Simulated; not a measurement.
# The band structure of WC with displaced atoms

WC (space group P6̄m2) with its atoms displaced at random by 0.06 Å (root mean square). Each dot is a state of the changed cell, its area the share of a small-cell state at that wave vector; grey lines are the bands of the unchanged cell, joined by number, so that crossings can look like narrow gaps. Computed with r²SCAN (a plane-wave cutoff of 500 eV and 6 × 6 × 6 k-points). Zero is the Fermi level.

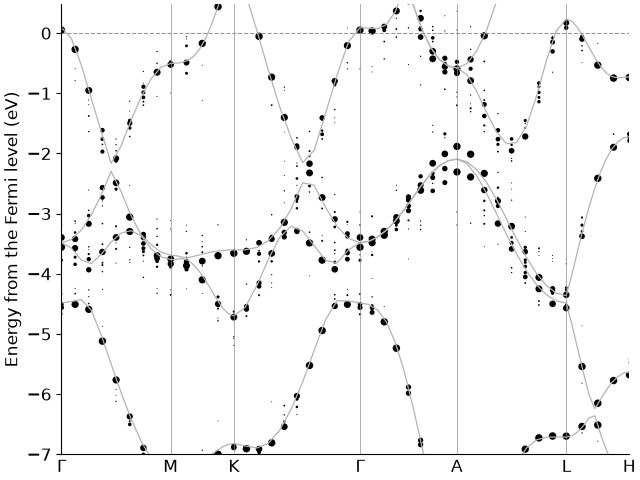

Below the Fermi level, down to −5.0 eV, 39 % of the weight still sits in levels that hold at least 0.8 of a state (levels at one energy counted together); 34 % is spread over levels that hold less than half. So the bands are blurred but not washed out by the displacements. One set of positions of 16 atoms is shown; an average over many would turn the separate levels into smooth, broadened bands. The run has no spin–orbit coupling, which matters for W.

Measured cost of the runs behind these results (r2SCAN, WC, cutoff 500 eV), all on 2 threads of Arm Neoverse V1, shared host:

| run | atoms | k-mesh | dense mesh | wall time |
| --- | --- | --- | --- | --- |
| SCF, states at listed k-points and DOS | 16 | 6×6×6 | – | 4.8 min |
| SCF, bands and DOS | 2 | 18×18×14 | 24×24×20 | 34 s |
